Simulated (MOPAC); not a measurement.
**CHBr2Cl (chlorodibromomethane) at PM3**

Aim: the adiabatic ionisation energy of CHBr2Cl (chlorodibromomethane) at PM3, from 2 runs. 

The results are computed with MOPAC 23.2.5.

5 further runs of the same task are left out: 5 set aside as unsound or not needed.

**Measured values to compare with.**

Active Thermochemical Tables quotes, for the gas at 298.15 K: heat of formation -0.7 kcal/mol.

The runs below are set against these values where they give the same quantity.

### Step 1. The structure to begin with

The species is CHBr2Cl (5 atoms), meant as a singlet with charge 0. As SMILES, `ClC(Br)Br`. All atoms were displaced at random from a relaxed shape. The run starts from this shape.

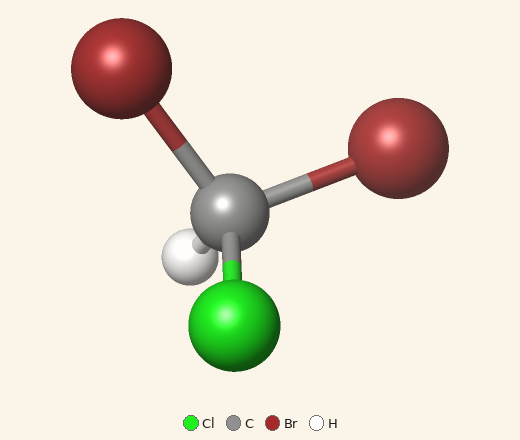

Viewed from a chosen angle; chlorine green, carbon grey, bromine red, hydrogen white.

### Step 2. A structure relaxation at PM3

File job.mop:

```
PRECISE GNORM=0.02 CYCLES=300 EF GRADIENTS DISP PM3 AUX(PRECISION=6) T=10M THREADS=1
optimise of CHBr2Cl
ClC(Br)Br
Cl    -0.658288     0.367628     1.610619
C      0.069553     0.138812     0.020714
Br     1.214492    -1.451732     0.001731
Br    -1.263646    -0.044250    -1.397592
H      0.687514     0.996756    -0.214743
```

Run with:

```bash
mopac job.mop
```

job.out:

```text
MOPAC v23.2.5
PM3 CALCULATION RESULTS
[...]
 *  GNORM      - EXIT WHEN GRADIENT NORM DROPS BELOW 0.020
[...]
           Empirical Formula: C H Cl Br2  =     5 atoms
      MOLECULAR POINT GROUP   :   Cs
[...]
 CYCLE:     1 TIME:   0.000 TIME LEFT: 10.00M  GRAD.:    53.996 HEAT:  10.45253
[...]
 CYCLE:    19 TIME:   0.000 TIME LEFT: 10.00M  GRAD.:     0.006 HEAT:  3.210376
[...]
     SCF FIELD WAS ACHIEVED
[...]
                              SUM =          3.21038 KCAL/MOL = FINAL HEAT OF FORMATION
          TOTAL ENERGY            =      -1157.68485 EV
          ELECTRONIC ENERGY       =      -2598.68793 EV
          CORE-CORE REPULSION     =       1441.00308 EV
          COSMO AREA              =        121.74 SQUARE ANGSTROMS
          COSMO VOLUME            =        113.21 CUBIC ANGSTROMS
          GRADIENT NORM           =          0.00560          =       0.00250 PER ATOM
          IONIZATION POTENTIAL    =         10.704894 EV
          HOMO LUMO ENERGIES (EV) =        -10.705 -1.103
          NO. OF FILLED LEVELS    =         13
          MOLECULAR WEIGHT        =        208.2799         POINT GROUP:  Cs
[...]
                             CARTESIAN COORDINATES
   1   Cl       -0.656095809     0.313635419     1.519674460
   2    C        0.140683961     0.276196502     0.053680280
   3   Br        1.055540646    -1.389354367    -0.061479217
   4   Br       -1.143445972    -0.140571776    -1.288560310
   5    H        0.773996812     1.144948161    -0.197151147
           Empirical Formula: C H Cl Br2  =     5 atoms
      MOLECULAR POINT GROUP   :   Cs
[...]
              NET ATOMIC CHARGES AND DIPOLE CONTRIBUTIONS
  ATOM NO.   TYPE          CHARGE      No. of ELECS.   s-Pop       p-Pop
    1         Cl           0.108146        6.8919     1.97846     4.91339
    2          C          -0.163693        4.1637     1.28451     2.87918
    3         Br          -0.035481        7.0355     1.96580     5.06968
    4         Br          -0.035481        7.0355     1.96580     5.06968
    5          H           0.126509        0.8735     0.87349
 DIPOLE           X         Y         Z       TOTAL
 POINT-CHG.     0.034     0.902     0.857     1.245
 HYBRID         0.351     0.221    -0.405     0.579
 SUM            0.385     1.123     0.453     1.270
[...]
 * JOB ENDED NORMALLY *
[...]
```

Wall time 0.04 s (1 thread of Intel Xeon 6975P-C (Granite Rapids), shared host).

The path in brief:

```tsv
step	energy from the first frame kept (eV)	largest force (eV/Å)
0	0.0000	1.4344
1	-0.1066	1.3418
2	-0.1412	1.0716
3	-0.2003	0.6310
4	-0.2399	0.3322
5	-0.2642	0.4552
6	-0.2794	0.3787
7	-0.2972	0.2376
8	-0.3107	0.1545
9	-0.3130	0.0764
10	-0.3136	0.0424
11	-0.3138	0.0400
12	-0.3138	0.0330
13	-0.3140	0.0152
14	-0.3140	0.0088
15	-0.3140	0.0058
16	-0.3140	0.0034
17	-0.3140	0.0010
18	-0.3140	0.0002
```

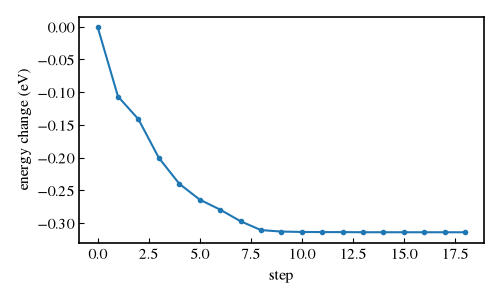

Energy along the run.

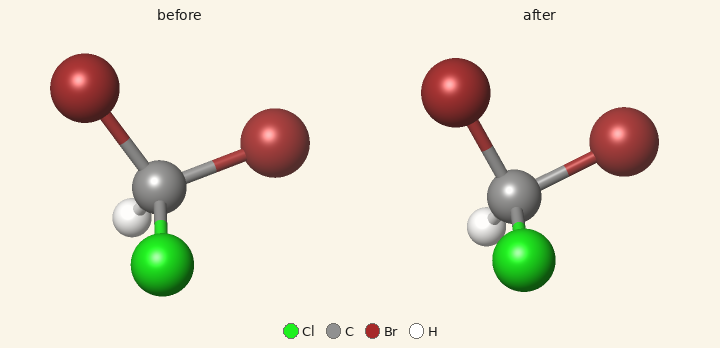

Before and after, at one scale.

After the run. Bond lengths: Cl1–C2 1.669 Å, C2–Br3 1.904 Å, C2–Br4 1.904 Å, C2–H5 1.104 Å. Angles: Cl1–C2–Br3 107.6°, Cl1–C2–Br4 107.6°, Br3–C2–Br4 95.2°, Cl1–C2–H5 117.1°, Br3–C2–H5 113.5°, Br4–C2–H5 113.5°.

### Step 3. The doublet cation: a structure relaxation at PM3

File mol.mop:

```
PM3 GNORM=0.05 CYCLES=300 UHF DOUBLET CHARGE=1 DISP THREADS=1 AUX(PRECISION=6)
CHBr2Cl

Cl    -0.656096 +1     0.313635 +1     1.519674 +1
C      0.140684 +1     0.276197 +1     0.053680 +1
Br     1.055541 +1    -1.389354 +1    -0.061479 +1
Br    -1.143446 +1    -0.140572 +1    -1.288560 +1
H      0.773997 +1     1.144948 +1    -0.197151 +1
```

Run with:

```bash
mopac mol.mop
```

mol.out:

```text
MOPAC v23.2.5
PM3 CALCULATION RESULTS
[...]
 *  GNORM      - EXIT WHEN GRADIENT NORM DROPS BELOW 0.050
[...]
           Empirical Formula: C H Cl Br2  =     5 atoms
      MOLECULAR POINT GROUP   :   Cs
[...]
 CYCLE:     1 TIME:   0.000 TIME LEFT:  2.00D  GRAD.:    47.346 HEAT:  244.1738
[...]
 CYCLE:    52 TIME:   0.000 TIME LEFT:  2.00D  GRAD.:     0.045 HEAT:  239.3689
[...]
     SCF FIELD WAS ACHIEVED
[...]
                              SUM =        239.36886 KCAL/MOL = FINAL HEAT OF FORMATION
          TOTAL ENERGY            =      -1147.44405 EV
          ELECTRONIC ENERGY       =      -2605.66980 EV
          CORE-CORE REPULSION     =       1458.22575 EV
          COSMO AREA              =        120.73 SQUARE ANGSTROMS
          COSMO VOLUME            =        112.13 CUBIC ANGSTROMS
          GRADIENT NORM           =          0.04488          =       0.02007 PER ATOM
          IONIZATION POTENTIAL    =         15.551932 EV
          ALPHA SOMO LUMO (EV)    =        -15.588 -7.033
          BETA  SOMO LUMO (EV)    =        -15.552 -9.650
          NO. OF ALPHA ELECTRONS  =         13
          NO. OF BETA  ELECTRONS  =         12
          MOLECULAR WEIGHT        =        208.2799         POINT GROUP:  C1
[...]
                             CARTESIAN COORDINATES
   1   Cl       -0.731454888     0.316432041     1.397238339
   2    C        0.225150249     0.276264775     0.091231665
   3   Br        1.080238807    -1.401923939    -0.076458321
   4   Br       -1.160928679    -0.129480788    -1.207529496
   5    H        0.865113783     1.141291464    -0.188740132
           Empirical Formula: C H Cl Br2  =     5 atoms
      MOLECULAR POINT GROUP   :   C1
[...]
              NET ATOMIC CHARGES AND DIPOLE CONTRIBUTIONS
  ATOM NO.   TYPE          CHARGE      No. of ELECS.   s-Pop       p-Pop
    1         Cl           0.893876        6.1061     1.97601     4.13011
    2          C          -0.622920        4.6229     1.34029     3.28263
    3         Br           0.212277        6.7877     1.97391     4.81381
    4         Br           0.302195        6.6978     1.98431     4.71349
    5          H           0.214572        0.7854     0.78543
 DIPOLE           X         Y         Z       TOTAL
 POINT-CHG.    -2.842     2.551     4.904     6.215
 HYBRID         0.458     0.326    -0.537     0.777
 SUM           -2.384     2.877     4.367     5.747
[...]
                    (S**2)  =    0.759631
[...]
 * JOB ENDED NORMALLY *
[...]
```

Wall time 0.08 s (1 thread of Intel Xeon 6975P-C (Granite Rapids), shared host).

Step by step:

```tsv
step	energy from the first frame kept (eV)	largest force (eV/Å)
0	0.0000	1.4272
3	-0.0826	0.2500
6	-0.1005	0.1443
9	-0.1348	0.2017
12	-0.1630	0.2084
15	-0.1694	0.2063
18	-0.1755	0.2002
21	-0.1814	0.1896
24	-0.1920	0.1723
27	-0.1981	0.1612
30	-0.1996	0.1457
33	-0.2013	0.1295
36	-0.2046	0.0988
39	-0.2061	0.0800
42	-0.2080	0.1367
45	-0.2082	0.0544
48	-0.2084	0.0068
51	-0.2084	0.0012
```

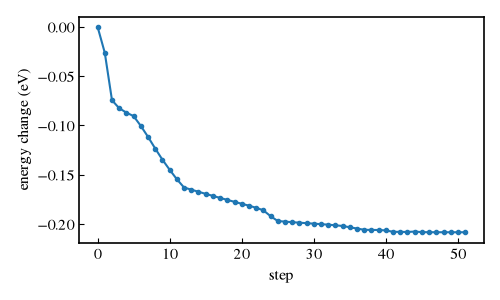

Energy along the run.

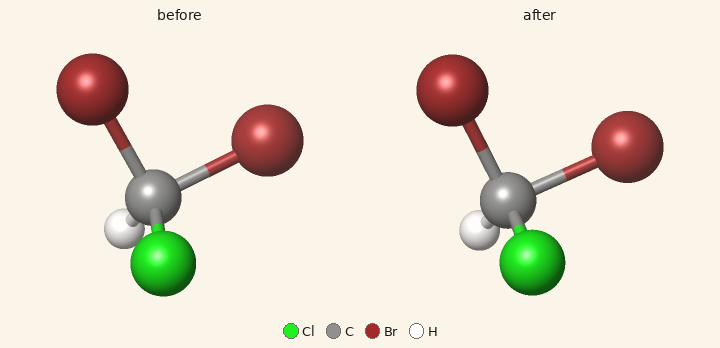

Before and after, at one scale.

After the run. Bond lengths: Cl1–C2 1.619 Å, C2–Br3 1.891 Å, C2–Br4 1.942 Å, C2–H5 1.112 Å. Angles: Cl1–C2–Br3 111.1°, Cl1–C2–Br4 97.1°, Br3–C2–Br4 94.5°, Cl1–C2–H5 121.6°, Br3–C2–H5 114.1°, Br4–C2–H5 113.9°.

### Step 4. Summary of results

Level: PM3.

| quantity | value |
| --- | --- |
| run 1, PM3: total energy at the end | -42.54413 Eh |
| run 1, PM3: dipole moment | 1.27 D |
| run 1, PM3: HOMO energy | -10.71 eV |
| run 1, PM3: LUMO energy | -1.10 eV |
| run 1, PM3: HOMO–LUMO gap | 9.60 eV |
| run 1, PM3: heat of formation | 3.2 kcal/mol |
| doublet cation: total energy at the end | -42.16779 Eh |
| doublet cation: HOMO energy (over α and β) | -15.55 eV |
| doublet cation: LUMO energy (over α and β) | -9.65 eV |
| doublet cation: heat of formation | 239.4 kcal/mol |
| doublet cation: ⟨S²⟩ | 0.760 |
| adiabatic ionisation energy (to the doublet cation, no zero-point term) | 10.241 eV |

The adiabatic ionisation energy (to the doublet cation, no zero-point term) is 10.24 eV (236 kcal/mol). The optimisation (run 1, PM3) took 18 steps and changed the energy by -0.314 eV. The measured heat of formation at 298 K is -0.7 kcal/mol (Active Thermochemical Tables); the method is off by +3.9 kcal/mol. The optimisation (doublet cation) took 51 steps and changed the energy by -0.208 eV.
